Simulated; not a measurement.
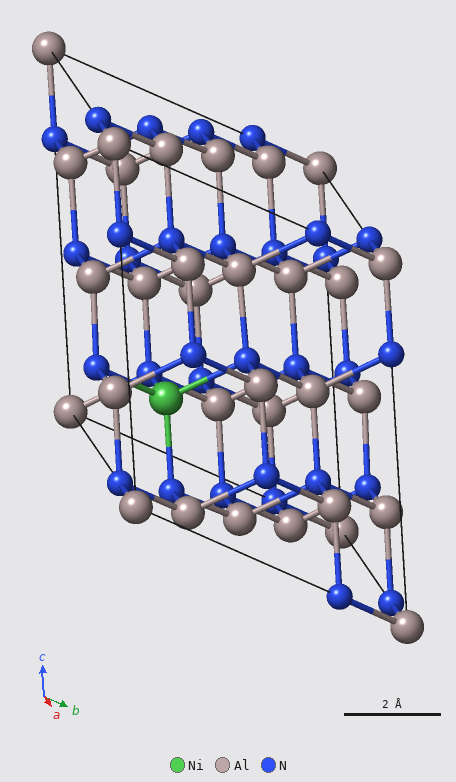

The structure (ball-and-stick view of the cell of the calculation, seen slightly off an axis). An atom can appear more than once, as a periodic image.

## Single-point calculation, with input and output: Al₁₅NiN₁₆

The run: single-point calculation of Al₁₅NiN₁₆ (defect cell, 32 atoms in the cell). Method and program: DFT, PBE, dispersion d3bj, plane waves, PAW, spin-polarised.

The structure derives from a Materials Project entry.

**Input file**
```yaml
crystal:
  lattice:
    - [-4.4031742015, 4.4031742015, -4.4031742015]
    - [4.4031742015, -4.4031742015, -4.4031742015]
    - [-4.4031742015, -4.4031742015, 4.4031742015]
  atoms:
    - { symbol: Ni, position: [0.5005055737, 0.2504570449, 0.2495724757], spin: 1.0 }
    - { symbol: Al, position: [0.2514287627, 0.2503342424, 0.5012856459] }
    - { symbol: Al, position: [0.0004841626, 0.250393086, 0.7497671433] }
    - { symbol: Al, position: [0.7519355637, 0.0012717867, 0.2497559775] }
    - { symbol: Al, position: [0.7521319103, 0.2503458928, 0.0007437525] }
    - { symbol: Al, position: [0.5004784681, 0.0013513483, 0.5013624787] }
    - { symbol: Al, position: [0.2488808768, -0.0012562877, 0.7491675686] }
    - { symbol: Al, position: [0.0004738483, 0.750356622, 0.2497761624] }
    - { symbol: Al, position: [0.9998513785, 0.9987599703, 0.9982001188] }
    - { symbol: Al, position: [0.7495141118, 0.7509171711, 0.498848982] }
    - { symbol: Al, position: [0.5004717671, 0.7503647062, 0.7497510835] }
    - { symbol: Al, position: [0.251471072, 0.501995195, 0.2497933806] }
    - { symbol: Al, position: [0.2489870421, 0.7497893818, -0.0017442772] }
    - { symbol: Al, position: [0.0010998819, 0.4993363975, 0.4987599776] }
    - { symbol: Al, position: [0.7494874221, 0.4993938632, 0.7503391325] }
    - { symbol: Al, position: [0.5004732329, 0.5019202247, 0.0007171434] }
    - { symbol: "N", position: [0.5004688264, -0.0062520795, 0.2497859856] }
    - { symbol: "N", position: [0.2501107284, -3.2765e-06, 0.4998013694] }
    - { symbol: "N", position: [9.69523e-05, 0.0003929918, 0.749429292] }
    - { symbol: "N", position: [0.7508429058, 0.7506751286, 0.2497748433] }
    - { symbol: "N", position: [0.7504739528, -3.57386e-05, -0.0005975501] }
    - { symbol: "N", position: [0.5004795344, 0.7507313172, 0.5001484956] }
    - { symbol: "N", position: [0.2504520204, 0.7499442627, 0.7493880953] }
    - { symbol: "N", position: [0.0008568991, 0.5007075033, 0.2497401751] }
    - { symbol: "N", position: [0.0001303307, 0.7499845029, -0.0002295559] }
    - { symbol: "N", position: [0.7570829549, 0.5069053563, 0.5063236484] }
    - { symbol: "N", position: [0.5004372587, 0.5007000373, 0.7501081992] }
    - { symbol: "N", position: [0.2439637041, 0.2504022911, 0.2497699524] }
    - { symbol: "N", position: [0.2501084383, 0.500316227, -0.0006150599] }
    - { symbol: "N", position: [0.0008172022, 0.2502982729, 0.5001050134] }
    - { symbol: "N", position: [0.7508363547, 0.2503880377, 0.750148411] }
    - { symbol: "N", position: [0.5005057081, 0.2503122406, -0.0067703499] }
  host:
    lattice:
      - [0.0, 2.2015871008, 2.2015871008]
      - [2.2015871008, 0.0, 2.2015871008]
      - [2.2015871008, 2.2015871008, 0.0]
    atoms:
      - { symbol: Al, position: [0.0, 0.0, 0.0] }
      - { symbol: "N", position: [0.75, 0.75, 0.75] }
basis:
  ecutwfc: 420
  xc_grid: 2
kpoints:
  mp_grid: { grid: [1, 1, 1], shift: [0.5, 0.5, 0.5] }
hamiltonian:
  xc: pbe
  dispersion: d3bj
scf:
  occupations: { method: gaussian, width: 0.01 }
output:
  forces: true
  eigenvalues: true
magnetization:
  spin_polarized: true
```

Launched with:
```bash
dft run input.yaml --threads 4 --pin off --max-ram 10240MiB --backend cpu --events-out ev --progress --plain --runs-dir out
```

**What the program printed**
```
Engine: dft, aarch64-unknown-linux-gnu
Pseudopotentials: kind: paw
Pseudopotential: Ni, paw, valence charge 18, recommended cutoff 420 eV (normal), Ni.paw
Pseudopotential: Al, paw, valence charge 3, recommended cutoff 420 eV (normal), Al.paw
Pseudopotential: N, paw, valence charge 5, recommended cutoff 420 eV (normal), N.paw
Functional definition: PBE
  parameter kappa = 0.804
  parameter beta = 0.06672455060314922
  exchange = pbe_x(kappa = kappa, mu = beta*pi^2/3)
  correlation = pbe_c(beta = beta)
Crystal: 32 atoms, lattice volume = 341.474 Å³
Basis set: ecut = 420 eV, 6699 PW (Γ), exchange–correlation on 108×108×108 points (8 copies of the dense FFT grid, shifted against one another)
Bands: 104, of which v1, the nominal top of the filled ones, is band 72 counted from 1 (71 counted from 0)
Symmetry: 1 space group operations
Space group: P1 (ITA 1), of the structure as read, at distance tolerance 7.0e-5 Å
Magnetic group: BNS 1.1 (UNI 1), of the structure as read, at distance tolerance 7.0e-5 Å
k-points: 1
Non-local potential: Ni, projectors of the file, l = 0: 3, l = 1: 2, l = 2: 3, l = 3: 1
Non-local potential: Al, projectors of the file, l = 0: 2, l = 1: 2, l = 2: 1
Non-local potential: N, projectors of the file, l = 0: 2, l = 1: 2, l = 2: 1
PAW form: soft (Blöchl's): semilocal exchange-correlation on the pseudo side does not see the compensation charge
PAW one-centre angular grid: Ni, 590 points (default); XC on 64 Gauss nodes
PAW one-centre angular grid: Al, 110 points (default); XC on 64 Gauss nodes
PAW one-centre angular grid: N, 110 points (default); XC on 64 Gauss nodes
Initial density: superposition of atomic densities (chi_scale 0.1, normalization cell, long waves kept (reshape's long-wave potential 0.22 eV rms))
Starting moments: Σ|m| = 1 μB on 1 of 32 sites
Initial wavefunctions: pseudopotential atomic-orbital guess
Functional: x = pbe(κ = 0.804, μ = 0.2195149727645171), c = pbe(β = 0.06672455060314922)
SCF iter   1: F=—  HF=-20113.276730 eV  |F-HF|=—  |Δ(HF+E_count)|=         —  Δρ=8.14e-2 (↑8.14e-2 ↓6.33e-2)  dr2=7.68e1  dr2_m=1.16e0  M=3.000 μB ∫|m|=3.002 μB  β_m=0.30  ethr=3.10e-3  ⟨swp⟩=6.0  Hψ=864  notcnv=0  defer=22
Mixer restart at iter 1: flushing history
preconditioner: auto → Resta (q_TF=auto, 2.360 Å⁻¹)  ε∞=3.8  [insulator: Δε(μ)=0.570 eV  Ē_g=13.880 eV  σ=0.010 eV  W_gap=1.00  n_scr=78 (ndim 8)  ℏωp=23.3 eV  f_vac=0.000  D(μ)=0.00/eV (n_scr^D=0)  ε∞_Penn≈3.8]
spin=Collinear: Resta preconditioning applied to the charge; magnetization (m = ρ↑ − ρ↓) channel mixes plain (no charge-response kernel on spin).
SCF iter   2: F=—  HF=-20098.649963 eV  |F-HF|=—  |Δ(HF+E_count)|=    1.46e1  Δρ=3.86e-2 (↑3.86e-2 ↓3.79e-2)  dr2=1.71e1  dr2_m=1.40e0  M=3.000 μB ∫|m|=3.010 μB  β_m=0.41  ethr=3.10e-3  ⟨swp⟩=3.5  Hψ=412  notcnv=0  defer=52
SCF iter   3: F=—  HF=-20094.375736 eV  |F-HF|=—  |Δ(HF+E_count)|=    4.27e0  Δρ=2.38e-2 (↑2.12e-2 ↓2.38e-2)  dr2=5.00e0  dr2_m=5.58e-2  M=3.000 μB ∫|m|=3.013 μB  β_m=0.40  ethr=3.10e-3  ⟨swp⟩=3.0  Hψ=413  notcnv=0  defer=49
SCF iter   4: F=—  HF=-20094.246639 eV  |F-HF|=—  |Δ(HF+E_count)|=   1.29e-1  Δρ=1.42e-2 (↑9.70e-3 ↓1.42e-2)  dr2=7.89e-1  dr2_m=9.97e-2  M=3.000 μB ∫|m|=3.028 μB  β_m=0.53  ethr=3.10e-3  ⟨swp⟩=2.5  Hψ=383  notcnv=0  defer=49
SCF iter   5: F=—  HF=-20094.150813 eV  |F-HF|=—  |Δ(HF+E_count)|=   9.58e-2  Δρ=3.49e-3 (↑2.36e-3 ↓3.49e-3)  dr2=6.16e-2  dr2_m=5.74e-3  M=3.000 μB ∫|m|=3.042 μB  β_m=0.62  ethr=5.52e-4  ⟨swp⟩=2.0  Hψ=302  notcnv=0  defer=49
SCF iter   6: F=—  HF=-20094.159653 eV  |F-HF|=—  |Δ(HF+E_count)|=         —  Δρ=2.15e-3 (↑7.96e-4 ↓2.15e-3)  dr2=2.16e-2  dr2_m=1.80e-3  M=3.000 μB ∫|m|=3.046 μB  β_m=0.62  ethr=4.31e-5  ⟨swp⟩=3.0  Hψ=349  notcnv=0  defer=49
Mixer restart at iter 6: flushing history
SCF iter   7: F=—  HF=-20094.167131 eV  |F-HF|=—  |Δ(HF+E_count)|=   7.48e-3  Δρ=2.35e-3 (↑1.26e-3 ↓2.35e-3)  dr2=2.83e-2  dr2_m=1.12e-3  M=3.000 μB ∫|m|=3.045 μB  β_m=0.42  ethr=1.51e-5  ⟨swp⟩=3.0  Hψ=373  notcnv=0  defer=49
SCF iter   8: F=—  HF=-20094.162344 eV  |F-HF|=—  |Δ(HF+E_count)|=   4.79e-3  Δρ=2.75e-4 (↑2.66e-4 ↓2.75e-4)  dr2=6.41e-4  dr2_m=3.04e-5  M=3.000 μB ∫|m|=3.046 μB  β_m=0.63  ethr=1.51e-5  ⟨swp⟩=2.5  Hψ=401  notcnv=0  defer=49
SCF iter   9: F=—  HF=-20094.163581 eV  |F-HF|=—  |Δ(HF+E_count)|=   1.24e-3  Δρ=2.01e-4 (↑8.37e-5 ↓2.01e-4)  dr2=1.98e-4  dr2_m=1.60e-5  M=3.000 μB ∫|m|=3.046 μB  β_m=0.73  ethr=4.48e-7  ⟨swp⟩=2.0  Hψ=314  notcnv=0  defer=49
SCF iter  10: F=—  HF=-20094.163611 eV  |F-HF|=—  |Δ(HF+E_count)|=   3.06e-5  Δρ=9.10e-5 (↑3.76e-5 ↓9.10e-5)  dr2=4.00e-5  dr2_m=3.81e-6  M=3.000 μB ∫|m|=3.046 μB  β_m=0.74  ethr=1.39e-7  ⟨swp⟩=2.0  Hψ=277  notcnv=0  defer=49
SCF iter  11: F=—  HF=-20094.163612 eV  |F-HF|=—  |Δ(HF+E_count)|=   8.93e-7  Δρ=2.47e-5 (↑9.37e-6 ↓2.47e-5)  dr2=2.61e-6  dr2_m=2.88e-7  M=3.000 μB ∫|m|=3.046 μB  β_m=0.74  ethr=2.80e-8  ⟨swp⟩=2.0  Hψ=306  notcnv=0  defer=49
SCF iter  12: F=—  HF=-20094.163612 eV  |F-HF|=—  |Δ(HF+E_count)|=   2.15e-7  Δρ=7.99e-6 (↑3.14e-6 ↓7.99e-6)  dr2=2.92e-7  dr2_m=2.34e-8  M=3.000 μB ∫|m|=3.046 μB  β_m=0.83  ethr=1.82e-9  ⟨swp⟩=2.0  Hψ=243  notcnv=0  defer=49
SCF iter  13: F=—  HF=-20094.163613 eV  |F-HF|=—  |Δ(HF+E_count)|=   9.21e-8  Δρ=1.41e-6 (↑1.05e-6 ↓1.41e-6)  dr2=1.44e-8  dr2_m=2.41e-10  M=3.000 μB ∫|m|=3.046 μB  β_m=0.83  ethr=2.05e-10  ⟨swp⟩=2.0  Hψ=278  notcnv=0  defer=49
SCF iter  14: F=-20094.163613 eV  HF=-20094.163613 eV  |F-HF|=8.07e-9  |Δ(HF+E_count)|=   1.65e-9  Δρ=1.47e-6 (↑4.52e-7 ↓1.47e-6)  dr2=9.71e-9  dr2_m=1.25e-9  M=3.000 μB ∫|m|=3.046 μB  ethr=1.01e-11  ⟨swp⟩=47.5  Hψ=1819  notcnv=0
SCF 1 converged in 14 iterations: F = -20094.163613 eV  dr2 = 9.71e-9
  greatest PAW one-centre occupation: 1.001 electrons in one spin orbital (limit 2), on the Ni atom at site 0 (counted from 0), in its partial waves of l = 1
```

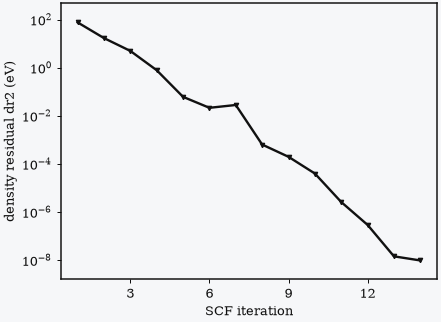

Convergence of the self-consistent field: density residual dr2 against the SCF iteration. The residual falls almost steadily, with no more than small rises.

```
SCF converged after 14 iterations
Magnetization: 3.0000 μB (73.0000 up, 70.0000 down)
Absolute magnetization: 3.0469 μB (∫|ρ↑−ρ↓|, with the PAW one-centre terms)
Spin contamination: 0.0049 ħ² per cell (⟨S²⟩ above its minimum at these occupations)
Per-site moments (μB) at R_I (Å): [(1.576203750827703, 0.8062875788577385), (0.001653595211978415, 0.78381212625944), (0.0006204763755780083, 0.785610137708243), (0.001630750087602177, 0.7835599994701787), (0.00165731953393733, 0.784001459020047), (0.0016377661230075552, 0.7837852556986956), (0.0016572482247554099, 0.7839255679341607), (0.0006206933235250021, 0.785657177798282), (0.0016429384622736153, 0.7839945006213327), (0.0016355440221568276, 0.7837395091394657), (0.000620586731918994, 0.7856281154459341), (0.00163644358364313, 0.7839143840810505), (0.0016298765995112646, 0.7836280643225575), (0.001638639364123439, 0.7838527385198808), (0.001650129440314177, 0.7838203062546248), (0.0016525603512750704, 0.7840419206110898), (0.18270658161852787, 0.7835599994701787), (0.013220650041111049, 0.7845964295066984), (0.013190941501369374, 0.7846011405097132), (0.01320198501671898, 0.7845912643033763), (0.01320012402195452, 0.7845534782111218), (0.01321925131471798, 0.7845049191320258), (0.013210931453595615, 0.7845991613587274), (0.013193981793944919, 0.7844877308365404), (0.013236223345070226, 0.784583760468409), (0.18288433157678194, 0.7837395091394657), (0.013190481841735664, 0.7846060861007275), (0.18299913698996711, 0.78381212625944), (0.013199802945895917, 0.7845660015421086), (0.013240304248131057, 0.7845857786731353), (0.013226065263366574, 0.7845838112156377), (0.18305714269838763, 0.7839255679341607)]
Free energy (F): -20094.163613 eV
Harris-Foulkes:  -20094.163613 eV  (|F-HF|=8.07e-9)
Internal energy: -20094.163613 eV  (E = F + TS)
E sigma→0 (E₀):  -20094.163613 eV
Fermi energy:    8.048798 eV
--- Per-component energies (eV) ---
  E_band       = -249.056497
  E_kinetic    = 2778.382857
  E_local      = -9593.335811  (includes V_loc(G=0)·N_el)
  E_nonlocal   = 1508.210420
  E_hartree    = 3866.905747
  E_xc         = -1665.442517
  E_vxc        = -1795.945148  (∫ρ·V_xc dr)
  E_paw        = -10676.814023  (= ΣΔE_a)
  E_vpaw       = -880.174208  (= ΣTr[D̂ρ^β])
  E_aug_tail   = 0.002041  (compensation charges beyond the density's cutoff)
  E_ewald      = -6303.668002
  E_disp       = -8.404323  (pairwise vdW)
  E_smearing   = -0.000000  (= −TS)
  E_closure    = -0.000000  (closes the sum)
  Σ components = -20094.163613   (vs F -20094.163613, Δ=0.00e0)
--- Forces (eV/Å), atoms counted from 1 ---
  atom   1  Ni    -0.01495322    -0.00553793     0.01678559
  atom   2  Al     0.01465576     0.00534400    -0.00492846
  atom   3  Al    -0.00006597     0.00197835     0.00362484
  atom   4  Al    -0.00150793    -0.00102701     0.00997476
  atom   5  Al     0.02174709    -0.00828188     0.00946111
  atom   6  Al     0.00604834     0.01671120    -0.00669465
  atom   7  Al    -0.00436207    -0.00766180    -0.01677185
  atom   8  Al     0.00056110     0.00077497    -0.00086853
  atom   9  Al    -0.00983793    -0.01768199    -0.01111861
  atom  10  Al    -0.01142916     0.00624928    -0.00034896
  atom  11  Al    -0.00180781    -0.00030343     0.00346576
  atom  12  Al    -0.00837531     0.01286112     0.01886272
  atom  13  Al    -0.00979580    -0.00431578    -0.00009449
  atom  14  Al     0.00611641    -0.01952146     0.00825225
  atom  15  Al     0.00301012     0.00592600    -0.01581633
  atom  16  Al    -0.00895699     0.01861549     0.00753842
  atom  17  N     -0.02485358     0.02389219     0.02621017
  atom  18  N      0.01372759     0.01507327     0.02986926
  atom  19  N      0.02789423    -0.00866924    -0.01185017
  atom  20  N     -0.01030974     0.00945698    -0.02933382
  atom  21  N      0.01257097     0.02812307     0.01455614
  atom  22  N     -0.01295457    -0.03032759     0.01044284
  atom  23  N     -0.01356907     0.02914098    -0.01545733
  atom  24  N      0.01148706    -0.01616064    -0.03000350
  atom  25  N     -0.01251674    -0.01278565     0.03061984
  atom  26  N     -0.03002823    -0.03140508    -0.02993140
  atom  27  N      0.01177955    -0.02972302    -0.01576922
  atom  28  N      0.03402617    -0.02958075     0.03378336
  atom  29  N      0.03015262     0.00884726     0.00903980
  atom  30  N     -0.02769634    -0.01258273     0.01078783
  atom  31  N     -0.03123167     0.01574991    -0.01339202
  atom  32  N      0.04047516     0.03682176    -0.04089463
  max |Σ_I F_I| component: 7.08e-7 eV/Å
--- Band table (eV) ---
  k-point 0 ↑: bands = ["-97.0641", "-57.4145", "-57.4100", "-57.4076", "-6.9003", "-6.9000", "-6.8996", "-6.8675", "-6.8669", "-6.7459", "-6.0140", "-6.0135", "-6.0130", "-5.9863", "-5.3858", "-5.3846", "-5.3842", "-5.3303", "-5.3302", "-5.3298", "1.1863", "1.1868", "1.1870", "1.2565", "3.0086", "3.0088", "3.1167", "3.1170", "3.1171", "3.1475", "3.1506", "3.1520", "3.3278", "3.3283", "3.5255", "3.5329", "3.6306", "3.6308", "3.6308", "3.9239", "3.9241", "4.1949", "4.2023", "4.2024", "4.2027", "4.4015", "4.4018", "4.4018", "4.6962", "4.6964", "4.6967", "5.6158", "5.6159", "5.8822", "5.8822", "5.8823", "5.9197", "5.9199", "5.9204", "5.9681", "5.9687", "5.9690", "6.1773", "6.1778", "6.1779", "6.3692", "6.3695", "6.3697", "6.7255", "6.7256", "7.4241", "7.4247", "7.4248", "12.7144", "12.8330", "12.8336", "12.8342", "12.8694", "12.8709", "12.9411", "12.9418", "12.9425", "13.2587", "13.2590", "13.2599", "14.1781", "14.1782", "14.1784", "14.3215", "16.5542", "16.6647", "16.6654", "16.6655", "17.0841", "17.0842", "17.0844", "17.1011", "17.1015", "17.4097", "17.9587", "17.9588", "17.9589", "18.0616", "18.0621"]
  k-point 0 ↓: bands = ["-95.0142", "-55.4154", "-55.4139", "-55.4130", "-6.8490", "-6.8485", "-6.8156", "-6.8156", "-6.8151", "-6.5597", "-5.9244", "-5.9242", "-5.9237", "-5.8486", "-5.3086", "-5.3084", "-5.3080", "-5.2005", "-5.1993", "-5.1986", "1.2352", "1.2356", "1.2359", "1.3259", "3.1136", "3.1139", "3.1668", "3.1671", "3.1672", "3.4573", "3.4578", "3.5381", "3.6029", "3.6031", "3.6035", "3.6501", "3.8743", "3.8757", "3.8765", "3.9667", "3.9668", "4.2499", "4.2500", "4.2502", "4.4885", "4.5026", "4.5028", "4.5029", "5.3575", "5.3596", "5.3604", "5.9319", "5.9320", "5.9324", "5.9503", "5.9506", "5.9509", "6.0435", "6.0436", "6.0916", "6.0918", "6.0922", "6.2686", "6.2690", "6.2693", "6.4350", "6.4351", "6.4353", "7.2091", "7.2091", "8.6728", "8.6733", "8.6734", "12.8469", "12.8842", "12.8849", "12.8855", "12.9032", "12.9047", "12.9713", "12.9720", "12.9728", "13.4134", "13.4136", "13.4141", "14.2371", "14.2373", "14.2376", "14.4027", "16.6802", "16.7314", "16.7321", "16.7321", "17.1083", "17.1084", "17.1086", "17.1151", "17.1154", "17.4702", "17.9687", "17.9688", "17.9689", "18.0756", "18.0761"]
```

**Key numbers**

- outcome: converged
- electrons treated: 143
- free energy: −20094.1636 eV
- Fermi energy: 8.049 eV
- gap on the k-point mesh: 1.25 eV
- net moment of the cell: 3.00 μB
- integrated absolute moment: 3.05 μB
- largest force (length of the vector): 0.068 eV/Å
- hardware: 4 threads of Arm Neoverse V1, 24 GiB of memory available, shared host
- wall time: 4.2 s (CPU time 16 s)
- peak memory: 0.69 GiB

**Notes**

Settings chosen away from the usual ones: kpoints.mp_grid.grid set to [1, 1, 1] (from [2, 2, 2]); hamiltonian.dispersion set to d3bj. These settings are looser than, or depart from, a standard set-up, so the numbers are not reference values for this system. So coarse a mesh can miss the band edges, so the true gap of this method can be much smaller, or zero. Semilocal DFT without U tends to delocalise the d electrons of such compounds and to underestimate the gap.
